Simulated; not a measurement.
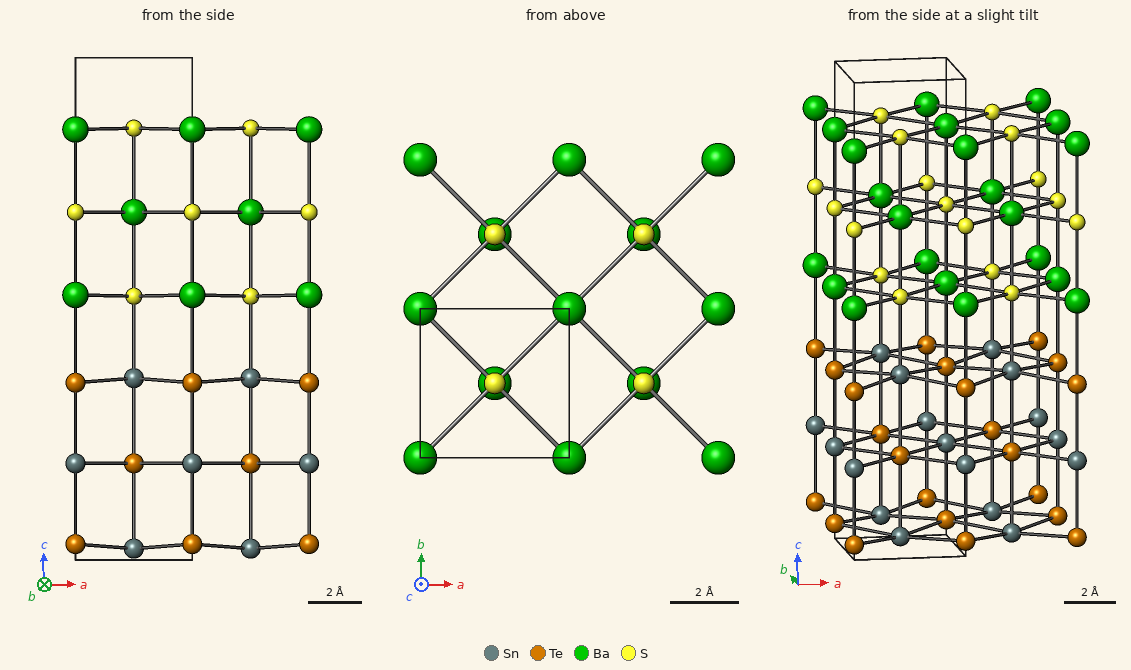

A ball-and-stick picture of a periodic stack of two materials, seen from the side, from above and from the side at a slight tilt; the box is the simulation cell in a reduced setting, and 2×2 cells are drawn in the plane (a layer on the cell's face shows at both ends).

What is joined to what, and on which faces?

Answer. SnTe (1 0 0) (Fm-3m, 6 atoms) and BaS (1 0 0) (Fm-3m, 6 atoms).

Give the in-plane cell and the period of the stack.

Answer. The in-plane vectors are 4.45 and 4.45 Å long, those of SnTe, to which BaS is strained; the stack repeats after 19.1 Å.

The atoms and the stacking vector were relaxed with DFT PBEsol, scalar-relativistic, plane waves, PAW, the in-plane cell held. The two parents, named as they started, are listed structures, not always the stable forms, and thin layers can change their stacking on relaxation.

The PBEsol cell relaxation behind this (12 atoms in its input) needed 11 min of wall time on one thread (processor not recorded). The program was a development build.
